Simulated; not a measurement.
# A hop: V_O in LaScO₃

An O vacancy in LaScO₃ (Pnma), in a supercell of 40 atoms. A path for an O atom between two relaxed sites was found by the nudged elastic band method with three images, the highest of which climbs to the saddle (PBE). Points are images; the line only guides the eye.

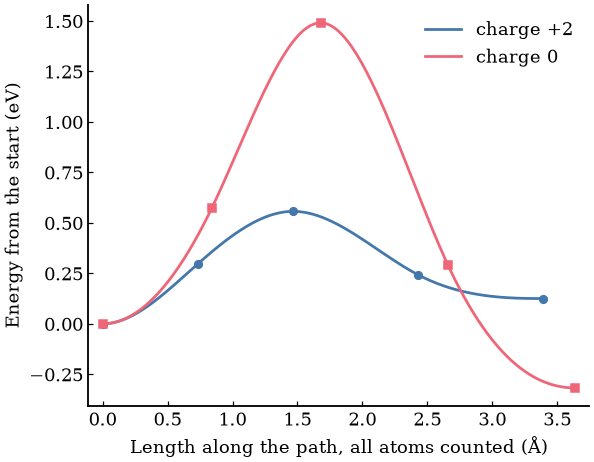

The hop is easiest in charge state +2 and hardest in 0. The barrier in charge state +2 is 0.56 eV forwards and 0.43 eV back; the end lies 0.13 eV above the start. At the highest image the moving O atom is 1.97 Å from its nearest neighbour, a Sc atom, against 2.05 Å at the start. The barrier in charge state 0 is 1.49 eV forwards and 1.81 eV back; the end lies 0.32 eV below the start. With an assumed attempt frequency of 10¹³ per second, that means about 4400 hops per second at 300 K in charge state +2. No image-charge correction is applied; it largely cancels along a path at fixed charge. Whether LaScO₃ takes this structure at room conditions isn't tested here.

Unless a measurement is named, the values are calculated.

What the underlying runs cost (nudged elastic band, PBE, La8Sc8O23, 39 atoms, k-mesh 1×1×1, cutoff 420 eV), all on 4 threads of Arm Neoverse V1, shared host:

| charge | wall time |
| --- | --- |
| +2 | 4.1 min |
| 0 | 4 min |
